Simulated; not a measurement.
**Single-point calculation of C2H10O5Si2Zr (charge −1)**

C2H10O5Si2Zr ((OMe)2Zr(OSiH2)2O), charge −1, multiplicity 2, computed with UKS PBE-D4/def2-TZVP.

The geometry comes from this level: PBE-D4/def2-SVP.

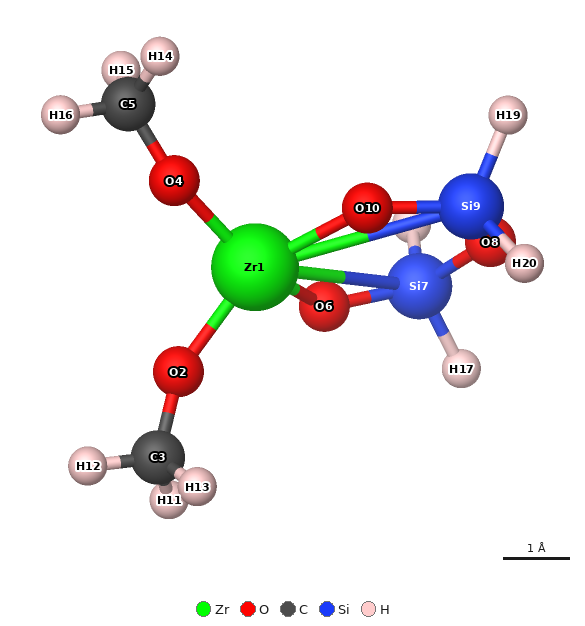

*The structure (ball-and-stick view, seen at a tilt; atoms are numbered from 1 in the order of the input). Sticks mark near contacts.*

Input file:
```yaml
crystal:
  periodic: [false, false, false]
  atoms:
    - {symbol: Zr, position_ang: [-0.445201, 0.130989, 0.016796]}
    - {symbol: O, position_ang: [-2.071776, -1.004764, 0.182855]}
    - {symbol: C, position_ang: [-2.852527, -2.006405, 0.712369]}
    - {symbol: O, position_ang: [-1.308568, 1.921300, -0.078172]}
    - {symbol: C, position_ang: [-1.586745, 3.167038, -0.589898]}
    - {symbol: O, position_ang: [0.678450, -1.314200, -0.944393]}
    - {symbol: Si, position_ang: [2.263137, -1.651624, -1.191193]}
    - {symbol: O, position_ang: [3.273078, -0.865838, -0.089393]}
    - {symbol: Si, position_ang: [2.852604, 0.309143, 1.048845]}
    - {symbol: O, position_ang: [1.300303, 0.809981, 0.894121]}
    - {symbol: H, position_ang: [-2.724652, -2.980167, 0.169059]}
    - {symbol: H, position_ang: [-3.946460, -1.757696, 0.666878]}
    - {symbol: H, position_ang: [-2.620212, -2.213782, 1.790939]}
    - {symbol: H, position_ang: [-1.036429, 3.982250, -0.049798]}
    - {symbol: H, position_ang: [-1.309526, 3.261976, -1.672610]}
    - {symbol: H, position_ang: [-2.678223, 3.420609, -0.519103]}
    - {symbol: H, position_ang: [2.543094, -3.133930, -1.049993]}
    - {symbol: H, position_ang: [2.721644, -1.239117, -2.576245]}
    - {symbol: H, position_ang: [3.825887, 1.455172, 0.864182]}
    - {symbol: H, position_ang: [3.122144, -0.290936, 2.414763]}
basis:
  gaussian: {orbitals: def2-TZVP, initial_orbitals: start.molden}
total_charge: -1
magnetization: {spin_polarized: true, initial_magnetization: 1}
hamiltonian: {xc: pbe, dispersion: d4}
scf: {omitted_lower_state_checks: [starts]}
output: {orbitals: {seedname: orbitals}}
```

Launched with:
```bash
dft run in.yaml --threads 2 --pin off --events-out ev --progress --plain --max-ram 20480MiB --backend cuda --devices 0, --max-vram 18GiB
```

Log:
```
Functional definition: PBE
  name "PBE"
  cite "Perdew, Burke & Ernzerhof, Phys. Rev. Lett. 77, 3865 (1996) doi:10.1103/PhysRevLett.77.3865"
  parent pbe
  parameter kappa = 0.804
  parameter beta = 0.06672455060314922
  exchange = pbe_x(kappa = kappa, mu = beta*pi^2/3)
  correlation = pbe_c(beta = beta)
these checks for a lower state are left out or cut short: starts
2380 factors; their error is unknown
mean field evaluation 1: about -29503.7116 eV, gradient 1.1e1 eV
mean field evaluation 2: about -29504.0295 eV, gradient 3.5e-1 eV
mean field evaluation 4: about -29503.9954 eV, gradient 1.4e-2 eV
mean field -29503.99535972 eV, -1084.2518309433 hartree, gradient 7.4e-5 eV, S^2 0.751761; 0 other end points of the search recorded, 0 dependent functions left out
reference -29503.99544817 eV, -1084.2518341940 hartree; 52, 51 occupied and 339, 340 virtual orbitals, 2380 factors
Total energy: -29504.59986668 eV, -1084.2740461645 hartree
Checks for a lower state left out: starts
```

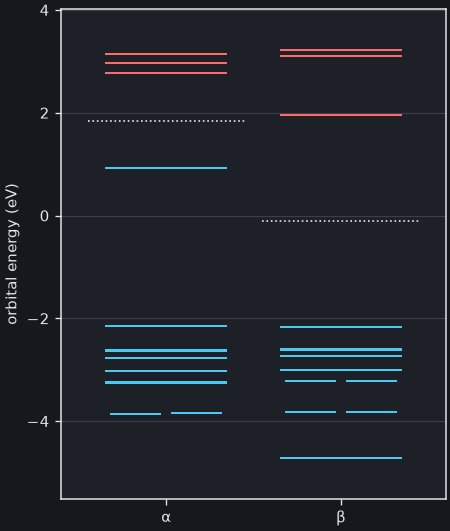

*Orbital energies near the frontier for α and β spins; the dotted line parts filled from empty levels, and levels within 0.02 eV of each other stand side by side.*

α: highest filled 0.93 eV, lowest empty 2.77 eV, 1.84 eV apart; β: highest filled −2.16 eV, lowest empty 1.95 eV, 4.11 eV apart.

Summary:

- outcome: converged
- total energy: −29504.5999 eV
- mean-field energy: −29503.9954 eV
- dispersion energy: −0.6044 eV
- ⟨S²⟩: 0.752
- SCF solution under orbital rotations: stable
- HOMO (either spin): 0.93 eV
- LUMO (either spin): 1.95 eV
- hardware: 2 CPU threads, shared host
- wall time: 3.7 s (CPU time 5.3 s)
- peak memory: 0.99 GiB

Remarks:

The highest filled orbital lies above zero: either the extra electron isn't bound at this level, or the self-interaction error of the functional lifts the level.

Hardware used: one NVIDIA H100 GPU, with 2 threads of AMD EPYC 7R13. The machine and GPU were shared with other jobs. The program was a development build.
